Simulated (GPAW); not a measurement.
The F K edge of atom 3 in KAgF3 (Cmmm), with 2 Ag at 2.08 Å (linear, site symmetry mmm), was computed in 2 ways: excited-electron core hole (neutral cell) and no core hole. Program and functional: GPAW, LDA, Gaussian full width 0.9 eV up to 4 eV, rising linearly to 3.5 eV at 25 eV; cells of 5 and 20 atoms (the run without a hole in the smaller).

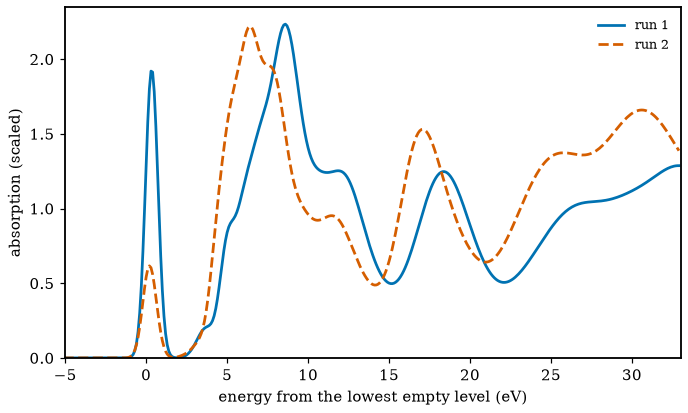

Each run is counted from its own lowest empty level or Fermi level and scaled to a mean of 1 over its first 20 eV.

Q: Which run is which?

Run 1: no core hole (area from −2 to 6 eV 3.5, main maxima 0.3 eV (1.92), 8.6 eV (2.23) and 18.4 eV (1.25)). Run 2: excited-electron core hole (neutral cell) (area from −2 to 6 eV 3.9, main maxima 0.2 eV (0.62), 6.4 eV (2.22) and 17.1 eV (1.53)). With each curve scaled to its own mean, the area from −2 to 6 eV with the hole is 3.9 against 3.5, and the centre of weight from −1 to 20 eV moves by +0.3 eV (first and strongest maxima below 20 eV: 0.3 eV (1.92), 8.6 eV (2.23) and 18.4 eV (1.25) without the hole, 0.2 eV (0.62), 6.4 eV (2.22) and 17.1 eV (1.53) with it); the shape changes all the same, by 44 % r.m.s.

Run times and hardware (GPAW, LDA, KAgF3, cutoff 500 eV), all on 4 MPI ranks of Arm Neoverse N1, shared host:

| run | atoms | k-mesh | spectrum's k-mesh | empty bands | core hole | wall time |
| --- | --- | --- | --- | --- | --- | --- |
| SCF | 5 | 6×6×6 | – | – | – | 34 s |
| core-level spectrum | 5 | 8×8×8 | 5×5×5 | 51 | – | 87 s |
| core-level spectrum | 20 | 3×3×3 | 4×4×4 | 194 | XCH | 19 min |

[Hosts, paths, dates, database ids (printed as entryN), source tags and the programs' standing remarks are cut or masked in the printed files.]

[Lists of maxima count a maximum above −3 eV only where it reaches 4 % of the highest in the window and stands out from its surroundings by 2 % of it (1.5 % where it reaches 55 %); shoulders and weaker maxima are passed over, and of the rest the first, up to two pre-edge ones and the few strongest are named.]
